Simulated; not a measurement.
**Geometry relaxation of CHOSSi (charge −1)**

- system: CHOSSi, charge −1
- method: RKS PBE-D4/def2-SVPD

Figures and captions count atoms from 1; the log counts them from 0 in places.

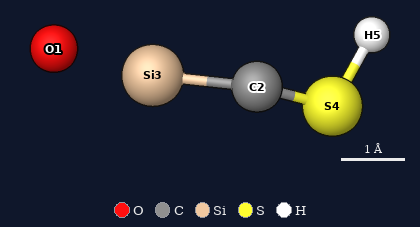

*The starting structure (ball-and-stick view, seen at a tilt; atoms are numbered from 1 in the order of the input).*

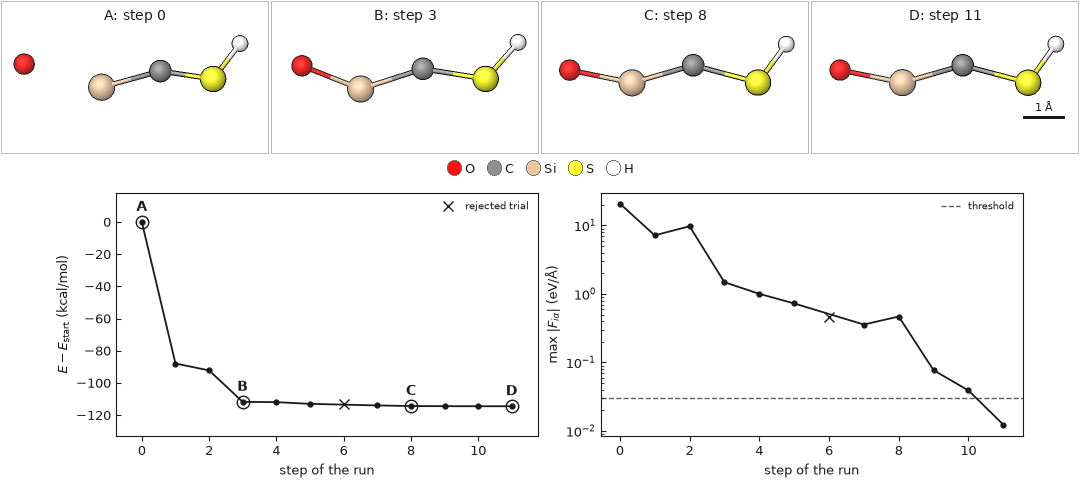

*Frames of the relaxation (ball-and-stick view, seen at a tilt) above the curves, on which the letters mark them (the first geometry is step 0 here and step 1 in the log).*

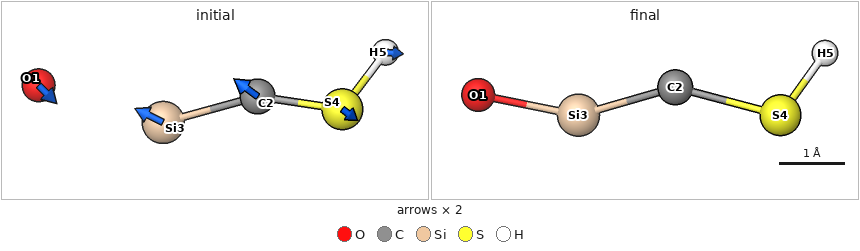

*Before (left) and after (right) the relaxation, at one scale (ball-and-stick view, seen at a tilt). The blue arrows give the displacements, magnified 2 times.*

The atom that moves furthest after the best rigid fit is Si3 (0.26 Å). By element the largest moves are Si 0.26 Å, C 0.25 Å, O 0.21 Å, S 0.16 Å, H 0.15 Å. Distances before and after: O1–Si3 2.030 → 1.598 Å, C2–S4 1.336 → 1.688 Å, C2–Si3 1.693 → 1.754 Å, S4–H5 1.360 → 1.410 Å. Among the angles that change: Si3–C2–S4 149.6° → 140.9°, C2–S4–H5 109.0° → 106.5°. The energy falls by 114.4 kcal/mol in 11 geometry steps. Largest force component: 21 eV/Å at the start, 0.012 eV/Å at the end. The line search rejected the trial step at point 6 (counted from 0) and went back. (Atoms are counted from 1 in the order of the input.)

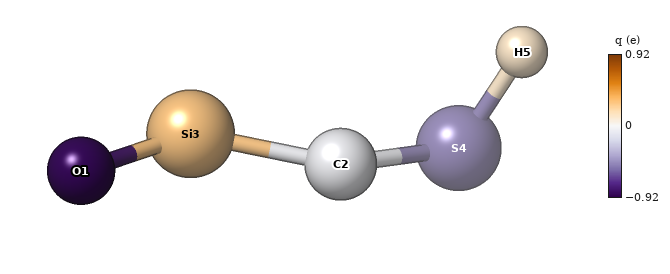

*Mulliken charges, as the colour of each atom (ball-and-stick view, seen at a tilt; atoms are numbered from 1 in the order of the input).*

By element: O −0.88, C −0.04, Si +0.33, S −0.57 and H +0.16 e.

These pictures come from the run below.

The input:
```yaml
crystal:
  periodic: [false, false, false]
  atoms:
    - {symbol: O, position_ang: [-1.296568, -2.753210, -0.273051]}
    - {symbol: C, position_ang: [0.329743, 0.232779, 0.233543]}
    - {symbol: Si, position_ang: [-0.423044, -0.969293, -0.690575]}
    - {symbol: S, position_ang: [1.006494, 1.382572, 0.296267]}
    - {symbol: H, position_ang: [0.128790, 2.403207, 0.490017]}
basis:
  gaussian: {orbitals: def2-SVPD}
total_charge: -1
hamiltonian: {xc: pbe, dispersion: d4}
relax: {f_tol: 0.03, max_steps: 250}
```

Launched with:
```bash
dft run in.yaml --threads 2 --pin off --events-out ev --progress --plain --max-ram 4352MiB
```

The program's output:
```
Functional definition: PBE
  name "PBE"
  cite "Perdew, Burke & Ernzerhof, Phys. Rev. Lett. 77, 3865 (1996) doi:10.1103/PhysRevLett.77.3865"
  parent pbe
  parameter kappa = 0.804
  parameter beta = 0.06672455060314922
  exchange = pbe_x(kappa = kappa, mu = beta*pi^2/3)
  correlation = pbe_c(beta = beta)
916 factors; their error is unknown
mean field evaluation 1: about -21778.2188 eV, gradient 6.2e1 eV
mean field evaluation 2: about -21545.0005 eV, gradient 1.9e2 eV
mean field evaluation 4: about -21785.1040 eV, gradient 2.8e1 eV
mean field evaluation 8: about -21787.7129 eV, gradient 1.6e0 eV
mean field evaluation 16: about -21787.6948 eV, gradient 8.7e-3 eV
mean field -21787.69479880 eV, -800.6830156259 hartree, gradient 6.9e-5 eV, S^2 0.000000; 1 other end points of the search recorded, 0 dependent functions left out
the calculation of the forces begins
reference -21787.69484337 eV, -800.6830172640 hartree; 23, 23 occupied and 79, 79 virtual orbitals, 916 factors
relax step   1: F+E_penalty+E_count = -21787.84127269 eV  Δ(F+E_penalty+E_count) = +0.000e0 eV  max|allowed force component| = 2.088e1 eV/Å  Δτ_max = 0.0000 Å  (51 SCF iters, accepted)
these checks for a lower state are left out or cut short: starts, cluster_reference, orbital_swaps, neighbouring_geometries, increment
916 factors; their error is unknown
mean field evaluation 32: about -21791.5062 eV, gradient 2.4e-4 eV
mean field -21791.50617266 eV, -800.8230810317 hartree, gradient 8.1e-6 eV, S^2 0.000000; 0 other end points of the search recorded, 0 dependent functions left out
the calculation of the forces begins
reference -21791.50621838 eV, -800.8230827120 hartree; 23, 23 occupied and 79, 79 virtual orbitals, 916 factors
relax step   2: F+E_penalty+E_count = -21791.65340957 eV  Δ(F+E_penalty+E_count) = -3.812e0 eV  max|allowed force component| = 7.171e0 eV/Å  Δτ_max = 0.1966 Å  (40 SCF iters, accepted)
these checks for a lower state are left out or cut short: starts, cluster_reference, orbital_swaps, neighbouring_geometries, increment
916 factors; their error is unknown
mean field -21791.69137890 eV, -800.8298872358 hartree, gradient 8.1e-6 eV, S^2 0.000000; 0 other end points of the search recorded, 0 dependent functions left out
the calculation of the forces begins
reference -21791.69142420 eV, -800.8298889003 hartree; 23, 23 occupied and 79, 79 virtual orbitals, 916 factors
relax step   3: F+E_penalty+E_count = -21791.83890504 eV  Δ(F+E_penalty+E_count) = -1.855e-1 eV  max|allowed force component| = 9.732e0 eV/Å  Δτ_max = 0.1994 Å  (39 SCF iters, accepted)
these checks for a lower state are left out or cut short: starts, cluster_reference, orbital_swaps, neighbouring_geometries, increment
916 factors; their error is unknown
mean field -21792.54270113 eV, -800.8611727506 hartree, gradient 1.2e-5 eV, S^2 0.000000; 0 other end points of the search recorded, 0 dependent functions left out
the calculation of the forces begins
reference -21792.54274758 eV, -800.8611744576 hartree; 23, 23 occupied and 79, 79 virtual orbitals, 916 factors
relax step   4: F+E_penalty+E_count = -21792.68741299 eV  Δ(F+E_penalty+E_count) = -8.485e-1 eV  max|allowed force component| = 1.482e0 eV/Å  Δτ_max = 0.1642 Å  (39 SCF iters, accepted)
these checks for a lower state are left out or cut short: starts, cluster_reference, orbital_swaps, neighbouring_geometries, increment
916 factors; their error is unknown
mean field -21792.54861214 eV, -800.8613899760 hartree, gradient 2.5e-5 eV, S^2 0.000000; 0 other end points of the search recorded, 0 dependent functions left out
the calculation of the forces begins
reference -21792.54865870 eV, -800.8613916871 hartree; 23, 23 occupied and 79, 79 virtual orbitals, 916 factors
relax step   5: F+E_penalty+E_count = -21792.69317414 eV  Δ(F+E_penalty+E_count) = -5.761e-3 eV  max|allowed force component| = 1.004e0 eV/Å  Δτ_max = 0.1529 Å  (38 SCF iters, accepted)
these checks for a lower state are left out or cut short: starts, cluster_reference, orbital_swaps, neighbouring_geometries, increment
916 factors; their error is unknown
mean field evaluation 64: about -21792.5961 eV, gradient 1.3e-5 eV
mean field -21792.59614960 eV, -800.8631369455 hartree, gradient 2.3e-5 eV, S^2 0.000000; 0 other end points of the search recorded, 0 dependent functions left out
the calculation of the forces begins
reference -21792.59619632 eV, -800.8631386625 hartree; 23, 23 occupied and 79, 79 virtual orbitals, 916 factors
relax step   6: F+E_penalty+E_count = -21792.74023557 eV  Δ(F+E_penalty+E_count) = -4.706e-2 eV  max|allowed force component| = 7.261e-1 eV/Å  Δτ_max = 0.0907 Å  (40 SCF iters, accepted)
these checks for a lower state are left out or cut short: starts, cluster_reference, orbital_swaps, neighbouring_geometries, increment
916 factors; their error is unknown
mean field -21792.59228274 eV, -800.8629948412 hartree, gradient 1.8e-5 eV, S^2 0.000000; 0 other end points of the search recorded, 0 dependent functions left out
the calculation of the forces begins
reference -21792.59232961 eV, -800.8629965634 hartree; 23, 23 occupied and 79, 79 virtual orbitals, 916 factors
relax step   7: F+E_penalty+E_count = -21792.73774660 eV  Δ(F+E_penalty+E_count) = +2.489e-3 eV  max|allowed force component| = 4.642e-1 eV/Å  Δτ_max = 0.1396 Å  (39 SCF iters, rejected (line search))
these checks for a lower state are left out or cut short: starts, cluster_reference, orbital_swaps, neighbouring_geometries, increment
916 factors; their error is unknown
mean field -21792.63754684 eV, -800.8646582659 hartree, gradient 1.5e-5 eV, S^2 0.000000; 0 other end points of the search recorded, 0 dependent functions left out
the calculation of the forces begins
reference -21792.63759376 eV, -800.8646599905 hartree; 23, 23 occupied and 79, 79 virtual orbitals, 916 factors
relax step   8: F+E_penalty+E_count = -21792.78198396 eV  Δ(F+E_penalty+E_count) = -4.175e-2 eV  max|allowed force component| = 3.574e-1 eV/Å  Δτ_max = 0.0674 Å  (35 SCF iters, accepted)
these checks for a lower state are left out or cut short: starts, cluster_reference, orbital_swaps, neighbouring_geometries, increment
916 factors; their error is unknown
mean field -21792.65431696 eV, -800.8652745567 hartree, gradient 7.1e-6 eV, S^2 0.000000; 0 other end points of the search recorded, 0 dependent functions left out
the calculation of the forces begins
reference -21792.65436396 eV, -800.8652762837 hartree; 23, 23 occupied and 79, 79 virtual orbitals, 916 factors
relax step   9: F+E_penalty+E_count = -21792.79863512 eV  Δ(F+E_penalty+E_count) = -1.665e-2 eV  max|allowed force component| = 4.680e-1 eV/Å  Δτ_max = 0.0782 Å  (34 SCF iters, accepted)
these checks for a lower state are left out or cut short: starts, cluster_reference, orbital_swaps, neighbouring_geometries, increment
916 factors; their error is unknown
mean field evaluation 96: about -21792.6581 eV, gradient 1.9e-5 eV
mean field -21792.65811129 eV, -800.8654139955 hartree, gradient 1.9e-5 eV, S^2 0.000000; 0 other end points of the search recorded, 0 dependent functions left out
the calculation of the forces begins
reference -21792.65815819 eV, -800.8654157194 hartree; 23, 23 occupied and 79, 79 virtual orbitals, 916 factors
relax step  10: F+E_penalty+E_count = -21792.80283036 eV  Δ(F+E_penalty+E_count) = -4.195e-3 eV  max|allowed force component| = 7.681e-2 eV/Å  Δτ_max = 0.0446 Å  (33 SCF iters, accepted)
these checks for a lower state are left out or cut short: starts, cluster_reference, orbital_swaps, neighbouring_geometries, increment
916 factors; their error is unknown
mean field -21792.65924942 eV, -800.8654558213 hartree, gradient 4.4e-6 eV, S^2 0.000000; 0 other end points of the search recorded, 0 dependent functions left out
the calculation of the forces begins
reference -21792.65929634 eV, -800.8654575457 hartree; 23, 23 occupied and 79, 79 virtual orbitals, 916 factors
relax step  11: F+E_penalty+E_count = -21792.80386796 eV  Δ(F+E_penalty+E_count) = -1.038e-3 eV  max|allowed force component| = 3.889e-2 eV/Å  Δτ_max = 0.0174 Å  (33 SCF iters, accepted)
these checks for a lower state are left out or cut short: starts, cluster_reference, orbital_swaps, neighbouring_geometries, increment
916 factors; their error is unknown
mean field -21792.65946295 eV, -800.8654636683 hartree, gradient 2.1e-5 eV, S^2 0.000000; 0 other end points of the search recorded, 0 dependent functions left out
the calculation of the forces begins
reference -21792.65950986 eV, -800.8654653923 hartree; 23, 23 occupied and 79, 79 virtual orbitals, 916 factors
relax step  12: F+E_penalty+E_count = -21792.80411080 eV  Δ(F+E_penalty+E_count) = -2.428e-4 eV  max|allowed force component| = 1.233e-2 eV/Å  Δτ_max = 0.0047 Å  (34 SCF iters, accepted)
916 factors; their error is unknown
mean field evaluation 128: about -21792.6595 eV, gradient 9.5e-4 eV
mean field -21792.65946295 eV, -800.8654636683 hartree, gradient 2.1e-5 eV, S^2 0.000000; 1 other end points of the search recorded, 0 dependent functions left out
the calculation of the forces begins
reference -21792.65950986 eV, -800.8654653923 hartree; 23, 23 occupied and 79, 79 virtual orbitals, 916 factors
Total energy: -21792.80415771 eV, -800.8707811027 hartree
Atom 0 at    -1.176730    -2.622016    -0.424203 Å, force    -0.008983    -0.000855    -0.001118 eV/Å
Atom 1 at     0.193599     0.058863     0.380235 Å, force     0.005893    -0.009395    -0.011848 eV/Å
Atom 2 at    -0.541159    -1.170886    -0.631174 Å, force     0.006983     0.007264     0.010014 eV/Å
Atom 3 at     1.088905     1.485229     0.265236 Å, force    -0.001109     0.012327     0.006513 eV/Å
Atom 4 at     0.180799     2.544865     0.466107 Å, force    -0.002784    -0.009341    -0.003561 eV/Å
Dipole moment:     0.340717     0.868574    -0.008911 e Å
```

Trajectory as extended XYZ (Å, eV, eV/Å), 12 frames, from step=1 to step=12:
```
5
Properties=species:S:1:pos:R:3:forces:R:3 step=1 energy=-21787.84127
O    -1.2966   -2.7532   -0.2731    2.2725   4.5429  -0.7371
C     0.3297    0.2328    0.2335  -11.9174 -20.8815  -0.4432
Si   -0.4230   -0.9693   -0.6906   -3.2866  -6.2048  -0.5515
S     1.0065    1.3826    0.2963   14.0109  20.7126   1.3924
H     0.1288    2.4032    0.4900   -1.0794   1.8309   0.3394
5
Properties=species:S:1:pos:R:3:forces:R:3 step=2 energy=-21791.65341
O    -1.1932   -2.5954   -0.2179    1.4980   3.1813  -1.2696
C     0.2501    0.1255    0.2050   -4.1775  -6.7767  -0.3870
Si   -0.4789   -1.0886   -0.7864   -2.0877  -4.2152   0.6678
S     1.0192    1.3778    0.3411    5.2200   7.1710   0.8746
H     0.1482    2.4767    0.5143   -0.4528   0.6396   0.1142
5
Properties=species:S:1:pos:R:3:forces:R:3 step=3 energy=-21791.83891
O    -1.0407   -2.5017   -0.3057   -3.3724  -9.7319   2.9303
C     0.1590    0.0680    0.2356   -1.3877  -1.8347   0.1846
Si   -0.6275   -1.1966   -0.7254    3.3856   9.4177  -3.0920
S     1.0512    1.3703    0.3794    1.3066   2.2312  -0.1648
H     0.2034    2.5560    0.4723    0.0678  -0.0823   0.1420
5
Properties=species:S:1:pos:R:3:forces:R:3 step=4 energy=-21792.68741
O    -1.1697   -2.5926   -0.2606    0.0809   0.0711  -0.1764
C     0.1699    0.0933    0.2059   -0.9135  -1.3604   0.0250
Si   -0.5086   -1.2213   -0.7755   -0.1202   0.0003   0.1672
S     1.0537    1.4287    0.3398    0.9569   1.4820   0.0993
H     0.2002    2.5880    0.5466   -0.0040  -0.1930  -0.1151
5
Properties=species:S:1:pos:R:3:forces:R:3 step=5 energy=-21792.69317
O    -1.0996   -2.6356   -0.3254   -0.0595   0.6255  -0.2534
C     0.1959    0.0657    0.2864   -0.6977  -0.8233  -0.0178
Si   -0.6322   -1.1406   -0.7358    0.3185  -0.5969   0.3778
S     1.0863    1.4297    0.3777    0.2616   1.0038  -0.2820
H     0.1952    2.5768    0.4533    0.1770  -0.2090   0.1753
5
Properties=species:S:1:pos:R:3:forces:R:3 step=6 energy=-21792.74024
O    -1.1516   -2.6259   -0.3027    0.1373   0.5137  -0.2868
C     0.1801    0.0756    0.2623   -0.4558  -0.6276  -0.0325
Si   -0.5586   -1.1901   -0.7544    0.0030  -0.3458   0.4331
S     1.0791    1.4462    0.3483    0.1740   0.7261  -0.1040
H     0.1964    2.5902    0.5027    0.1415  -0.2665  -0.0097
5
Properties=species:S:1:pos:R:3:forces:R:3 step=7 energy=-21792.73775 accepted=F
O    -1.2191   -2.5723   -0.3725    0.1429  -0.2046  -0.1479
C     0.1799    0.0516    0.3781    0.0690  -0.0331  -0.2624
Si   -0.4487   -1.2088   -0.6892   -0.4642   0.0663   0.2752
S     1.0535    1.4719    0.2135    0.2759   0.3413   0.3494
H     0.1798    2.5537    0.5263   -0.0237  -0.1699  -0.2142
5
Properties=species:S:1:pos:R:3:forces:R:3 step=8 energy=-21792.78198
O    -1.1711   -2.6178   -0.3504    0.0982   0.2226  -0.1890
C     0.1830    0.0607    0.3280   -0.1647  -0.2027  -0.1333
Si   -0.5347   -1.1870   -0.7135   -0.0695  -0.1414   0.3574
S     1.0774    1.4653    0.2972    0.0842   0.3061   0.0145
H     0.1908    2.5749    0.4950    0.0518  -0.1848  -0.0496
5
Properties=species:S:1:pos:R:3:forces:R:3 step=9 energy=-21792.79863
O    -1.1712   -2.6347   -0.4169    0.0011   0.0306   0.0440
C     0.1817    0.0777    0.3613   -0.1999  -0.4680  -0.0301
Si   -0.5475   -1.1797   -0.6367    0.1219   0.2111   0.0369
S     1.0944    1.4798    0.2748   -0.0236   0.2794  -0.0248
H     0.1879    2.5530    0.4738    0.1005  -0.0531  -0.0259
5
Properties=species:S:1:pos:R:3:forces:R:3 step=10 energy=-21792.80283
O    -1.1763   -2.6235   -0.4413   -0.0062  -0.0252   0.0247
C     0.1911    0.0598    0.4010    0.0011  -0.0463  -0.0768
Si   -0.5403   -1.1696   -0.6167    0.0127   0.0688   0.0178
S     1.0877    1.4864    0.2493    0.0051  -0.0080   0.0418
H     0.1833    2.5429    0.4639   -0.0127   0.0107  -0.0074
5
Properties=species:S:1:pos:R:3:forces:R:3 step=11 energy=-21792.80387
O    -1.1740   -2.6250   -0.4260   -0.0038   0.0132   0.0000
C     0.1907    0.0597    0.3837   -0.0130  -0.0328  -0.0389
Si   -0.5436   -1.1710   -0.6311    0.0180   0.0216   0.0332
S     1.0878    1.4846    0.2631    0.0123   0.0069   0.0073
H     0.1845    2.5477    0.4666   -0.0134  -0.0090  -0.0016
5
Properties=species:S:1:pos:R:3:forces:R:3 step=12 energy=-21792.80411
O    -1.1767   -2.6220   -0.4242   -0.0090  -0.0009  -0.0011
C     0.1936    0.0589    0.3802    0.0059  -0.0094  -0.0118
Si   -0.5412   -1.1709   -0.6312    0.0070   0.0073   0.0100
S     1.0889    1.4852    0.2652   -0.0011   0.0123   0.0065
H     0.1808    2.5449    0.4661   -0.0028  -0.0093  -0.0036
```

Key numbers:

```json
{"quantity": "outcome", "value": "converged"}
{"quantity": "total energy", "value": "−21792.8042 eV"}
{"quantity": "mean-field energy", "value": "−21792.6595 eV"}
{"quantity": "dispersion energy", "value": "−0.1446 eV"}
{"quantity": "SCF solution under orbital rotations", "value": "stable"}
{"quantity": "largest force (length of the vector) at the end", "value": "0.016 eV/Å"}
{"quantity": "hardware", "value": "2 threads of Arm Neoverse V2, 108 GiB of memory available, shared host"}
{"quantity": "wall time", "value": "23 s (CPU time 44 s)"}
{"quantity": "peak memory", "value": "0.14 GiB"}
```
